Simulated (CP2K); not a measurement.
## Electronic structure of InAs in real space

The calculation's input:

```
&GLOBAL
  PROJECT inas_scf
  RUN_TYPE ENERGY_FORCE
  PRINT_LEVEL LOW
&END GLOBAL
&FORCE_EVAL
  METHOD QS
  STRESS_TENSOR ANALYTICAL
  &DFT
    BASIS_SET_FILE_NAME BASIS_MOLOPT_UZH
    POTENTIAL_FILE_NAME POTENTIAL_UZH
    &MGRID
      CUTOFF 450
      REL_CUTOFF 60
      NGRIDS 5
    &END MGRID
    &QS
      METHOD GPW
      EPS_DEFAULT 1.0E-10
    &END QS
    &KPOINTS
      SCHEME MONKHORST-PACK 7 7 4
      GAMMA_CENTERED T
      SYMMETRY T
      SYMMETRY_BACKEND SPGLIB
    &END KPOINTS
    &SCF
      SCF_GUESS ATOMIC
      EPS_SCF 1.0E-6
      MAX_SCF 100
      ADDED_MOS 14
      CHOLESKY OFF
      EPS_EIGVAL 1.0E-7
      &DIAGONALIZATION ON
        ALGORITHM STANDARD
      &END DIAGONALIZATION
      &MIXING ON
        METHOD BROYDEN_MIXING
        ALPHA 0.4
        BETA 1.5
        NBUFFER 8
      &END MIXING
      &SMEAR ON
        METHOD GAUSSIAN
        SIGMA [eV] 0.014
      &END SMEAR
    &END SCF
    &XC
      &XC_FUNCTIONAL
        &GGA_X_PBE
        &END GGA_X_PBE
        &GGA_C_PBE
        &END GGA_C_PBE
      &END XC_FUNCTIONAL
    &END XC
    &PRINT
      &KPOINTS ON
      &END KPOINTS
      &MULLIKEN ON
      &END MULLIKEN
      &MO ON
        ENERGIES T
        OCCUPATION_NUMBERS T
        &EACH
          QS_SCF 0
        &END EACH
        ADD_LAST NUMERIC
      &END MO
      &LOWDIN ON
      &END LOWDIN
      &HIRSHFELD ON
        SHAPE_FUNCTION DENSITY
      &END HIRSHFELD
      &E_DENSITY_CUBE ON
        STRIDE 1
      &END E_DENSITY_CUBE
      &V_HARTREE_CUBE ON
        STRIDE 1
      &END V_HARTREE_CUBE
      &ELF_CUBE ON
        STRIDE 1
      &END ELF_CUBE
    &END PRINT
  &END DFT
  &SUBSYS
    &CELL
      A 4.3113997005 0.0000000000 0.0000000000
      B -2.1556998503 3.7337816665 0.0000000000
      C 0.0000000000 0.0000000000 7.0887855800
      PERIODIC XYZ
    &END CELL
    &COORD
      SCALED
      In  0.3333333333 0.6666666667 0.0005881400
      In  0.6666666667 0.3333333333 0.5005881400
      As  0.3333333333 0.6666666667 0.3749118600
      As  0.6666666667 0.3333333333 0.8749118600
    &END COORD
    &KIND In
      BASIS_SET TZVP-MOLOPT-PBE-GTH-q13
      POTENTIAL GTH-PBE-q13
    &END KIND
    &KIND As
      BASIS_SET TZVP-MOLOPT-PBE-GTH-q5
      POTENTIAL GTH-PBE-q5
    &END KIND
    &PRINT
      &ATOMIC_COORDINATES ON
      &END ATOMIC_COORDINATES
      &CELL ON
      &END CELL
    &END PRINT
  &END SUBSYS
  &PRINT
    &FORCES ON
    &END FORCES
    &STRESS_TENSOR ON
    &END STRESS_TENSOR
  &END PRINT
&END FORCE_EVAL
```

Launched as:

```sh
OMP_NUM_THREADS=1 cp2k.psmp -i inas_scf.inp -o inas_scf.out
```

Below, planes, directions and counts refer to the conventional cell (a = 4.31 Å, b = 4.31 Å, c = 7.09 Å, α = 90.00°, β = 90.00°, γ = 120.00°).

Space group P6₃mc; a structure from a database of computed crystals, not necessarily the ambient phase; computed pressure about 2 GPa in this cell.

The calculation used Kohn-Sham DFT of a periodic cell, PBE, GTH-PBE with UZH-TZVP basis in CP2K.

The density is the valence pseudo-density of a pseudopotential calculation; it isn't the true density close to the nuclei.

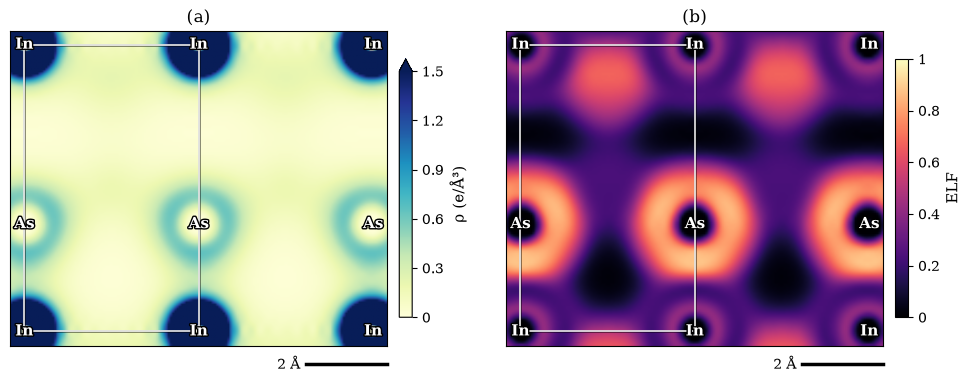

Figure 1. (a) valence pseudo-density; (b) electron localisation function on the (010) plane of the conventional cell.

Question: Interpret the plot.

Answer:
- Atoms in the plane: In and As.
- In–As (2.65 Å): ρ at the midpoint is about 0.38 e/Å³; the ELF is about 0.55 at the midpoint.
- Between the atoms the lowest density in this plane is 0.02 e/Å³.

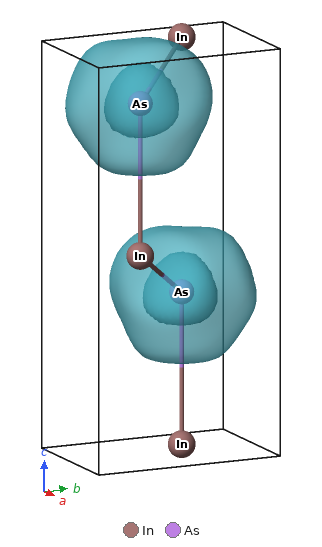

Figure 2. Isosurface of the ELF at 0.7 (cyan), seen slightly off an axis. Core shells and regions of very low density are left out. Sticks mark near contacts.

Question: Describe the localisation domains.

Answer: At this value the surface marks out two regions wrapped around As (the valence shell of each), counted in one cell of 4 atoms. Regions shared between cells count once. Profiles from the grid: In–As (2.64 Å): the ELF is about 0.55 at the midpoint.

Time and hardware: the PBE single point behind this (4 atoms in its input) needed 76 s on one thread of Arm Neoverse V2. The host was shared with other jobs.
